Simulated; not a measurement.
**EuAl2Ge2: parallel and opposed starts**

A self-consistent run ends on one state, which hangs on the start. Several orders of EuAl2Ge2 are therefore started and their energies compared.

Main program and level: unnamed code; PBE with U = 6 eV on Eu f; plane-wave spin-polarised DFT, collinear, default PAW files, self-consistent single point.

The experiments to compare with:

“Anisotropic magnetism and electronic structure of trigonal EuAl2Ge2 single crystals” (2023, arxiv:2301.09613) reports for EuAl2Ge2, trigonal CaAl2Si2-type, by isothermal magnetization (flux-grown single crystal, 2 K): moment (saturation moment per Eu) 7 ± 0.5 μB [field-saturated moment from magnetization, not the zero-field ordered moment].

## Step 1: Starting point

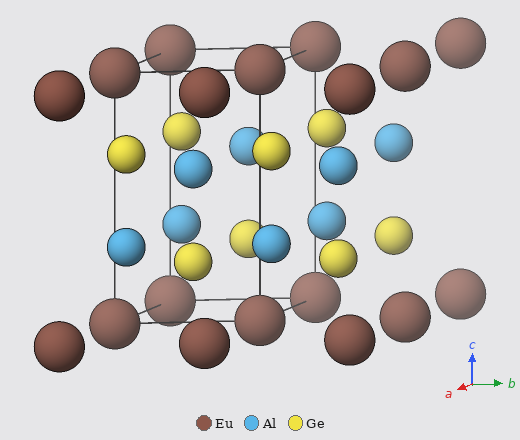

The cell as given, slightly off an axis (europium brown, aluminium blue, germanium yellow). 2×2×1 cells are drawn. Some periodic images of atoms are drawn too.

## Step 2: Run 1 (ferro +)

The first start has every moment pointing the same way.

Input file input.yaml:

```yaml
crystal:
  lattice:
    - [4.214, 0.0, 0.0]
    - [-2.107, 3.6494310515, 0.0]
    - [0.0, 0.0, 7.32]
  atoms:
    - { symbol: Eu, position: [0.0, 0.0, 0.0], spin: 7.0 }
    - { symbol: Al, position: [0.3333333333, 0.6666666667, 0.6383] }
    - { symbol: Al, position: [0.6666666667, 0.3333333333, 0.3617] }
    - { symbol: Ge, position: [0.3333333333, 0.6666666667, 0.2684] }
    - { symbol: Ge, position: [0.6666666667, 0.3333333333, 0.7316] }
magnetization:
  spin_polarized: true
kpoints:
  mp_grid: { grid: [10, 10, 6] }
hamiltonian:
  xc: pbe
  hubbard: { sites: [{ species: Eu, l: f, u_eff: 6.0 }] }
scf:
  occupations: { method: fermi_dirac, width: 0.05 }
  lower_state_search: "off"
checkpoint:
  write: ground.run
  compress: false
  write_wavefunctions: false
  write_every: 100000
output:
  write_density: true
  write_potential: true
  elf: true
  volumetric_format: npy
```

Started as:

```sh
dft run input.yaml --threads 4 --pin off --max-ram 8192MiB --backend cpu --events-out ev --progress --plain --runs-dir out
```

Numbers of over 12 decimals in the logs are rounded to 6 here.

Log:

```text
Eu: projections on atomic orbitals take those of the free atom [Kr 4d10] 4f7 5s2 5p6 5d0 6s2, of charge +0.00 (hamiltonian.pseudopotentials.projection_atoms); the dataset's partial waves leave at most 1.0e-3 of an orbital's norm unspanned inside its sphere
Al: projections on atomic orbitals take those of the free atom [Ne] 3s2 3p1, of charge +0.00 (hamiltonian.pseudopotentials.projection_atoms); the dataset's partial waves leave at most 3.3e-8 of an orbital's norm unspanned inside its sphere
Ge: projections on atomic orbitals take those of the free atom [Ar] 3d10 4s2 4p2, of charge +0.00 (hamiltonian.pseudopotentials.projection_atoms); the dataset's partial waves leave at most 1.2e-6 of an orbital's norm unspanned inside its sphere
Engine: dft, aarch64-unknown-linux-gnu
Pseudopotentials: kind: paw
Pseudopotential: Eu, paw, valence charge 17, recommended cutoff 420 eV (normal), Eu.paw
Pseudopotential: Al, paw, valence charge 3, recommended cutoff 420 eV (normal), Al.paw
Pseudopotential: Ge, paw, valence charge 14, recommended cutoff 420 eV (normal), Ge.paw
Functional definition: PBE
  parameter kappa = 0.804
  parameter beta = 0.066725
  exchange = pbe_x(kappa = kappa, mu = beta*pi^2/3)
  correlation = pbe_c(beta = beta)
Crystal: 5 atoms, lattice volume = 112.572 Å³
Basis set: ecut = 420 eV, 2203 PW (Γ)
Bands: 35, of which v1, the nominal top of the filled ones, is band 26 counted from 1 (25 counted from 0)
Symmetry: 12 space group operations
Space group: P-3m1 (ITA 164), of the structure as read, at distance tolerance 4.8e-5 Å
Magnetic group: BNS 164.85 (UNI 1315), of the structure as read, at distance tolerance 4.8e-5 Å
k-points: 72 of 600
Non-local potential: Eu, projectors of the file, l = 0: 3, l = 1: 2, l = 2: 2, l = 3: 3
Non-local potential: Al, projectors of the file, l = 0: 2, l = 1: 2, l = 2: 1
Non-local potential: Ge, projectors of the file, l = 0: 2, l = 1: 2, l = 2: 3, l = 3: 1
PAW form: soft (Blöchl's): semilocal exchange-correlation on the pseudo side does not see the compensation charge
PAW one-centre angular grid: Eu, 590 points (default); XC on 64 Gauss nodes
PAW one-centre angular grid: Al, 110 points (default); XC on 64 Gauss nodes
PAW one-centre angular grid: Ge, 590 points (default); XC on 64 Gauss nodes
Initial density: superposition of atomic densities (chi_scale 0.1, normalization cell)
Starting moments: Σ|m| = 7 μB on 1 of 5 sites
Initial wavefunctions: pseudopotential atomic-orbital guess
Functional: x = pbe(κ = 0.804, μ = 0.219515), c = pbe(β = 0.066725)
SCF iter   1: F=—  HF=-18431.606343 eV  |F-HF|=—  |Δ(HF+E_count)|=         —  Δρ=1.92e-1 (↑1.92e-1 ↓1.47e-1)  dr2=3.93e0  dr2_m=2.93e1  M=7.103 μB ∫|m|=7.562 μB  β_m=1.00  ethr=3.10e-3  ⟨swp⟩=6.6  Hψ=21658  notcnv=0
preconditioner: auto → Kerker (q_TF=auto, 2.391 Å⁻¹)  [metal: Δε(μ)=0.030 eV  Ē_g=17.510 eV  σ=0.050 eV  W_gap=0.14  n_scr=22 (ndim 8)  ℏωp=24.5 eV  f_vac=0.000  D(μ)=0.61/eV (n_scr^D=2)]
spin=Collinear: Kerker preconditioning applied to the charge; magnetization (m = ρ↑ − ρ↓) channel mixes plain (no charge-response kernel on spin).
SCF iter   2: F=—  HF=-18424.426788 eV  |F-HF|=—  |Δ(HF+E_count)|=    7.18e0  Δρ=3.50e-2 (↑3.50e-2 ↓1.87e-2)  dr2=1.56e0  dr2_m=5.50e-1  M=7.035 μB ∫|m|=7.363 μB  β_m=1.00  ethr=3.10e-3  ⟨swp⟩=3.1  Hψ=13170  notcnv=0  defer=412
SCF iter   3: F=—  HF=-18426.882547 eV  |F-HF|=—  |Δ(HF+E_count)|=    2.46e0  Δρ=8.20e-3 (↑8.20e-3 ↓7.03e-3)  dr2=4.27e-1  dr2_m=4.00e-3  M=7.023 μB ∫|m|=7.274 μB  β_m=1.00  ethr=3.06e-3  ⟨swp⟩=3.2  Hψ=8269  notcnv=0  defer=416
SCF iter   4: F=—  HF=-18429.688659 eV  |F-HF|=—  |Δ(HF+E_count)|=    2.81e0  Δρ=5.78e-3 (↑5.78e-3 ↓3.05e-3)  dr2=3.16e-2  dr2_m=1.12e-2  M=7.020 μB ∫|m|=7.243 μB  β_m=0.30  ethr=8.37e-4  ⟨swp⟩=3.5  Hψ=10491  notcnv=0  defer=403
SCF iter   5: F=—  HF=-18431.855378 eV  |F-HF|=—  |Δ(HF+E_count)|=    2.17e0  Δρ=4.56e-3 (↑1.99e-3 ↓4.56e-3)  dr2=2.14e-2  dr2_m=8.29e-3  M=7.023 μB ∫|m|=7.242 μB  β_m=1.00  ethr=6.20e-5  ⟨swp⟩=2.7  Hψ=11719  notcnv=0  defer=367
SCF iter   6: F=—  HF=-18432.622769 eV  |F-HF|=—  |Δ(HF+E_count)|=   7.67e-1  Δρ=8.05e-3 (↑8.05e-3 ↓1.14e-3)  dr2=4.96e-2  dr2_m=2.04e-2  M=7.015 μB ∫|m|=7.215 μB  β_m=0.30  ethr=4.19e-5  ⟨swp⟩=3.4  Hψ=10565  notcnv=0  defer=365
SCF iter   7: F=—  HF=-18432.977005 eV  |F-HF|=—  |Δ(HF+E_count)|=   3.54e-1  Δρ=1.70e-3 (↑1.68e-3 ↓1.70e-3)  dr2=1.42e-3  dr2_m=2.47e-3  M=7.021 μB ∫|m|=7.230 μB  β_m=1.00  ethr=4.19e-5  ⟨swp⟩=2.6  Hψ=10136  notcnv=0  defer=363
SCF iter   8: F=—  HF=-18433.146443 eV  |F-HF|=—  |Δ(HF+E_count)|=   1.69e-1  Δρ=1.24e-3 (↑1.24e-3 ↓7.38e-4)  dr2=2.35e-3  dr2_m=2.41e-4  M=7.023 μB ∫|m|=7.233 μB  β_m=1.00  ethr=2.79e-6  ⟨swp⟩=2.0  Hψ=9016  notcnv=0  defer=361
SCF iter   9: F=—  HF=-18433.214894 eV  |F-HF|=—  |Δ(HF+E_count)|=   6.85e-2  Δρ=3.94e-4 (↑2.82e-4 ↓3.94e-4)  dr2=3.27e-4  dr2_m=3.38e-5  M=7.022 μB ∫|m|=7.230 μB  β_m=1.00  ethr=2.79e-6  ⟨swp⟩=2.0  Hψ=9113  notcnv=0  defer=361
SCF iter  10: F=—  HF=-18433.247854 eV  |F-HF|=—  |Δ(HF+E_count)|=   3.30e-2  Δρ=7.29e-4 (↑7.29e-4 ↓1.50e-4)  dr2=2.77e-4  dr2_m=1.96e-4  M=7.022 μB ∫|m|=7.229 μB  β_m=0.30  ethr=6.41e-7  ⟨swp⟩=2.1  Hψ=8959  notcnv=0  defer=361
SCF iter  11: F=—  HF=-18433.263828 eV  |F-HF|=—  |Δ(HF+E_count)|=   1.60e-2  Δρ=3.00e-4 (↑3.00e-4 ↓2.11e-4)  dr2=1.26e-5  dr2_m=6.64e-5  M=7.023 μB ∫|m|=7.229 μB  β_m=0.30  ethr=5.42e-7  ⟨swp⟩=2.0  Hψ=8344  notcnv=0  defer=361
Mixer restart at iter 11: flushing history
spin-set hold released at iteration 11 (settled: charge residual and site-moment steps within their bounds): the magnetisation degrees of freedom join the quasi-Newton model from the next iteration; the mixer history was flushed
SCF iter  12: F=—  HF=-18433.271889 eV  |F-HF|=—  |Δ(HF+E_count)|=   8.06e-3  Δρ=2.40e-4 (↑2.08e-4 ↓2.40e-4)  dr2=1.25e-5  dr2_m=5.10e-5  M=7.023 μB ∫|m|=7.229 μB  β_m=0.65  ethr=2.46e-8  ⟨swp⟩=3.0  Hψ=10770  notcnv=0  defer=361
SCF iter  13: F=—  HF=-18433.280171 eV  |F-HF|=—  |Δ(HF+E_count)|=   8.28e-3  Δρ=4.50e-4 (↑4.50e-4 ↓9.65e-5)  dr2=1.11e-4  dr2_m=7.63e-5  M=7.022 μB ∫|m|=7.228 μB  β_m=0.55  ethr=2.45e-8  ⟨swp⟩=3.0  Hψ=12432  notcnv=0  defer=361
SCF iter  14: F=—  HF=-18433.280114 eV  |F-HF|=—  |Δ(HF+E_count)|=   5.71e-5  Δρ=1.12e-4 (↑1.12e-4 ↓8.59e-5)  dr2=1.11e-6  dr2_m=1.00e-5  M=7.023 μB ∫|m|=7.228 μB  β_m=0.77  ethr=2.45e-8  ⟨swp⟩=2.2  Hψ=8556  notcnv=0  defer=358
SCF iter  15: F=—  HF=-18433.280122 eV  |F-HF|=—  |Δ(HF+E_count)|=   8.09e-6  Δρ=3.74e-5 (↑3.74e-5 ↓1.37e-5)  dr2=7.07e-7  dr2_m=6.48e-7  M=7.023 μB ∫|m|=7.229 μB  β_m=0.89  ethr=2.17e-9  ⟨swp⟩=2.0  Hψ=8416  notcnv=0  defer=358
iter 16 met the thresholds in force, and the SCF goes on: an eigenvalue changes by 0.97 meV, over its tolerance of 0.50 meV (output.eigenvalues, Limitations)
SCF iter  16: F=-18433.280122 eV  HF=-18433.280122 eV  |F-HF|=7.44e-8  |Δ(HF+E_count)|=   2.36e-8  Δρ=2.66e-6 (↑2.66e-6 ↓2.66e-6)  dr2=7.26e-8  dr2_m=3.68e-10  M=7.023 μB ∫|m|=7.229 μB  β_m=0.79  ethr=1.96e-10  ⟨swp⟩=11.8  Hψ=25346  notcnv=0
SCF iter  17: F=-18433.280122 eV  HF=-18433.280122 eV  |F-HF|=2.07e-8  |Δ(HF+E_count)|=   1.64e-8  Δρ=1.67e-6 (↑1.67e-6 ↓1.43e-6)  dr2=3.88e-8  dr2_m=2.76e-10  M=7.023 μB ∫|m|=7.229 μB  ethr=1.42e-10  ⟨swp⟩=1.1  Hψ=12573  notcnv=0
SCF 1 converged in 17 iterations: F = -18433.280122 eV  dr2 = 3.88e-8
  greatest PAW one-centre occupation: 1.000 electrons in one spin orbital (limit 2), on the Eu atom at site 0 (counted from 0), in its partial waves of l = 0
SCF converged after 17 iterations
an eigenvalue changed by more than its tolerance at an iteration that met the thresholds in force, so the SCF went on 1 time: the last check found none over its tolerance
Magnetization: 7.0227 μB (29.0113 up, 21.9887 down)
Absolute magnetization: 7.2281 μB (∫|ρ↑−ρ↓|, with the PAW one-centre terms)
Spin contamination: 0.0347 ħ² per cell (⟨S²⟩ above its minimum at these occupations)
Per-site moments (μB) at R_I (Å): [(6.895164, 1.289962), (-0.00852624, 1.042385), (-0.00852624, 1.042385), (-0.023490, 1.042385), (-0.023490, 1.042385)]
Free energy (F): -18433.280122 eV
Harris-Foulkes:  -18433.280122 eV  (|F-HF|=2.07e-8)
Internal energy: -18433.274972 eV  (E = F + TS)
E sigma→0 (E₀):  -18433.277547 eV
Entropy (-TS):   -0.005150 eV (-1.030 meV/atom)
Fermi energy:    8.997646 eV
--- Per-component energies (eV) ---
  E_band       = -289.535017
  E_kinetic    = 620.995140
  E_local      = -7439.881852  (includes V_loc(G=0)·N_el)
  E_nonlocal   = 1335.440817
  E_hartree    = 3232.266688
  E_xc         = -408.360266
  E_vxc        = -390.845760  (∫ρ·V_xc dr)
  E_hubbard    = 0.152109  (on-site DFT+U / exact-exchange correction)
  E_vhub       = -20.608622  (the Hubbard potential's part of the band-sum identity)
  E_paw        = -11364.893733  (= ΣΔE_a)
  E_vpaw       = -859.162374  (= ΣTr[D̂ρ^β])
  E_aug_tail   = 0.000617  (compensation charges beyond the density's cutoff)
  E_ewald      = -4408.994492
  E_smearing   = -0.005150  (= −TS)
  E_closure    = -0.000000  (closes the sum)
  Σ components = -18433.280122   (vs F -18433.280122, Δ=0.00e0)
--- Band table (eV; the first three rows and the last of 144) ---
  k-point 0 ↑: bands = [... 22 lower, 7.0123, 7.0973, 7.6049, 7.6049, 9.0446, 9.4013, 9.4013, 9.9547, ... 5 higher]
  k-point 1 ↑: bands = [... 22 lower, 7.0132, 7.0973, 7.6919, 7.6919, 8.5518, 9.1700, 9.1700, 9.2934, ... 5 higher]
  k-point 2 ↑: bands = [... 22 lower, 7.0148, 7.0973, 7.5454, 7.9296, 7.9296, 8.7238, 8.7238, 9.2278, ... 5 higher]
  k-point 71 ↓: bands = [... 22 lower, 10.5218, 10.5538, 12.5290, 13.2434, 13.4010, 13.9104, 14.5611, 14.7038, ... 5 higher]
Occupation matrices written to <dir>
```

It took 20 s on 4 threads of Arm Neoverse V1, shared host; peak memory 0.83 GiB; 72 s of CPU time.

Site moment by atom:

| atom | site moment (μB) |
| --- | --- |
| Eu1 | 6.90 |
| Al2 | -0.01 |
| Al3 | -0.01 |
| Ge4 | -0.02 |
| Ge5 | -0.02 |

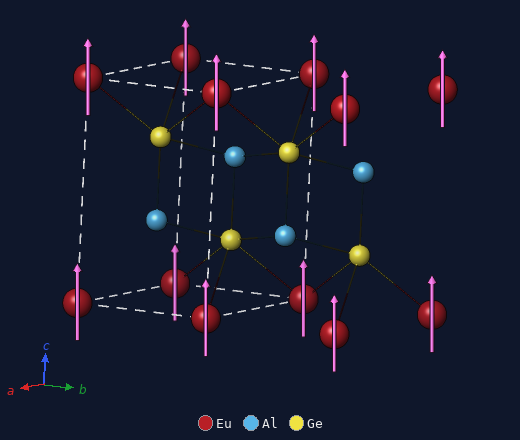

Site moment as arrows, the longest 6.90 μB. Up and down stand for the sign. Arrows give size and sign along the axis of quantisation, drawn up and down the page. Bonds to atoms that aren't drawn are left out. 1×2×1 cells are drawn. Some periodic images of atoms are drawn too.

The run ends ferromagnetic, with moments up to 6.90 μB.

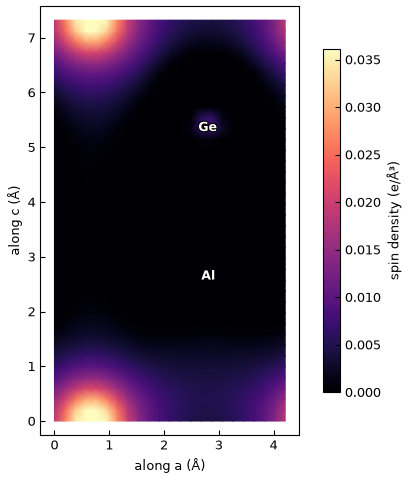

Spin density in the ac plane at fractional y = 0.333, with atoms of Al and Ge within 0.2 Å of it.

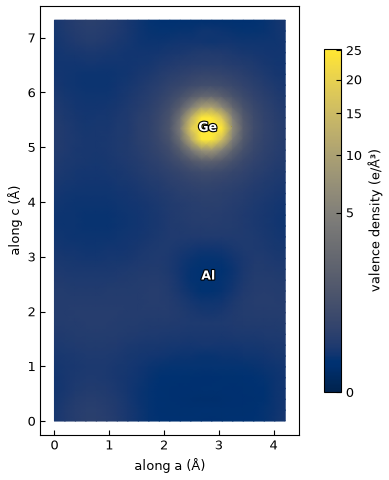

Valence density in the ac plane at fractional y = 0.333, with atoms of Al and Ge within 0.2 Å of it. It is the smooth field of the valence electrons, not physical close to the nuclei. The colour scale is stretched toward low values.

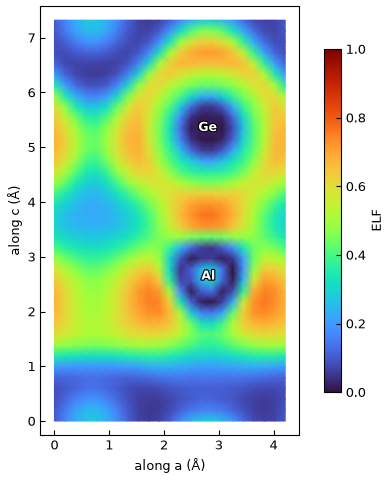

ELF in the ac plane at fractional y = 0.333, with atoms of Al and Ge within 0.2 Å of it. It is the smooth field of the valence electrons, not physical close to the nuclei.

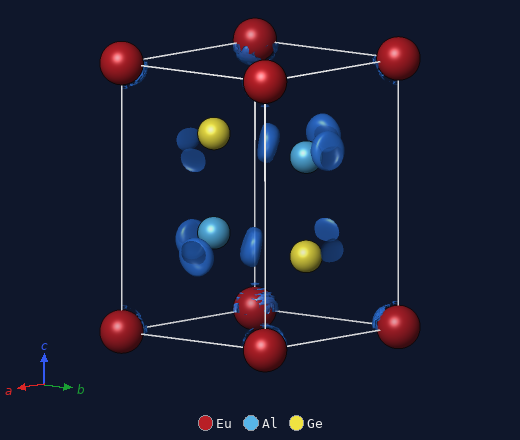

Surface of ELF = 0.79.

(Part 1 of 2 ends here.)

[Logs and program files are shortened in this print: banners, set-up blocks, solver, clock and traceback lines can be left out without a mark of their own.]

[Logs are printed without paths, hosts, clocks, repeated set-up lines and the standing remarks that a program may print on its own settings, such as how far it seeks lower states.]

[Hosts, paths, dates, database ids (printed as entryN), source tags and the programs' standing remarks are cut or masked in the printed files.]

[Where a cell is said to come from a database of computed structures, the database is the Materials Project.]
